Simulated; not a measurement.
# The band structure of GaN under strain

GaN, cubic, space group F4̄3m (No. 216), with a = 4.507 Å. Computed with LDA (a plane-wave cutoff of 420 eV and 8 × 8 × 8 k-points). Changes of the cell edges count from the unstrained cell. Each panel has its zero at its own valence-band top.

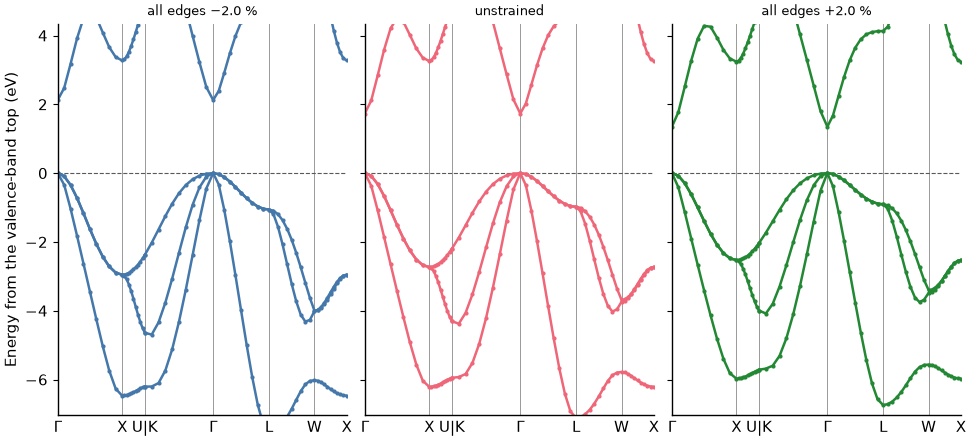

| cell | gap on the path (eV) | smallest vertical gap (eV) | valence top | conduction bottom |
| --- | --- | --- | --- | --- |
| all edges −2.0 % | 2.12 | 2.12 | Γ | Γ |
| unstrained | 1.73 | 1.73 | Γ | Γ |
| all edges +2.0 % | 1.35 | 1.35 | Γ | Γ |

The gap on this path is largest at all edges −2.0 %, 2.12 eV, and smallest at all edges +2.0 %, 1.35 eV. LDA as a rule gives too small a gap, so the measured one is probably larger.

Run times and hardware (SCF and bands, LDA, GaN, 2 atoms, k-mesh 8×8×8, cutoff 420 eV): 3 runs, 0.97 to 1 s each, on 14 threads of Arm Neoverse V2, shared host.
